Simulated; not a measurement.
# Neighbours in MoP, shell by shell

MoP in the hexagonal space group P6̄m2, a = 3.207 Å and c = 3.173 Å. This is the relaxed structure, by PBEsol.

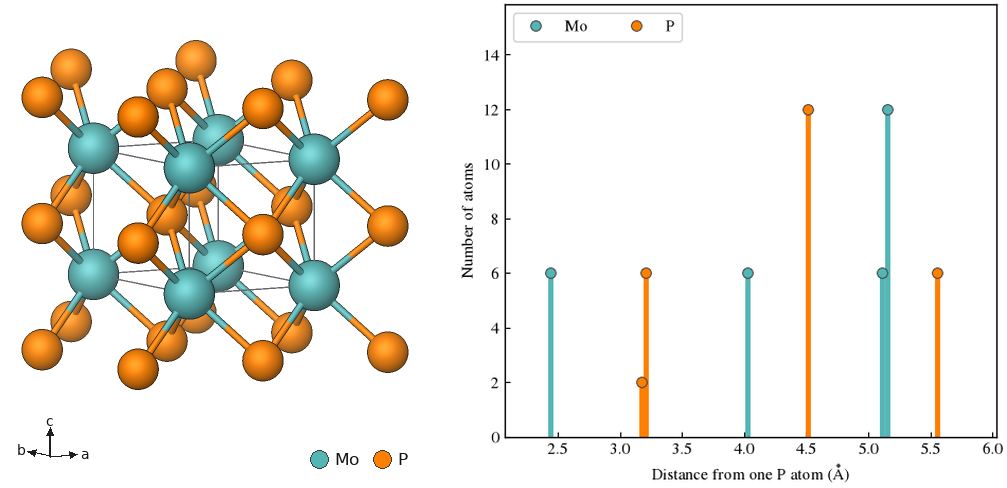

Counting outward from one P, the atoms come in shells: 6 Mo at 2.44 Å, 2 P at 3.17 Å, 6 P at 3.21 Å and 6 Mo at 4.03 Å. These are the distances at which a pair distribution function of the crystal peaks. The nearest other P atoms lie 3.17 Å away, 1.30 times as far as the first shell.

| distance (Å) | element | atoms |
| --- | --- | --- |
| 2.438 | Mo | 6 |
| 3.173 | P | 2 |
| 3.207 | P | 6 |
| 4.029 | Mo | 6 |
| 4.512 | P | 12 |
| 5.108 | Mo | 6 |
| 5.149 | Mo | 12 |
| 5.555 | P | 6 |

Cost of the run (cell relaxation, PBEsol, MoP, 2 atoms, k-mesh 15×15×14, cutoff 420 eV): 5.3 s of wall time on 8 threads of Arm Neoverse V2, shared host.
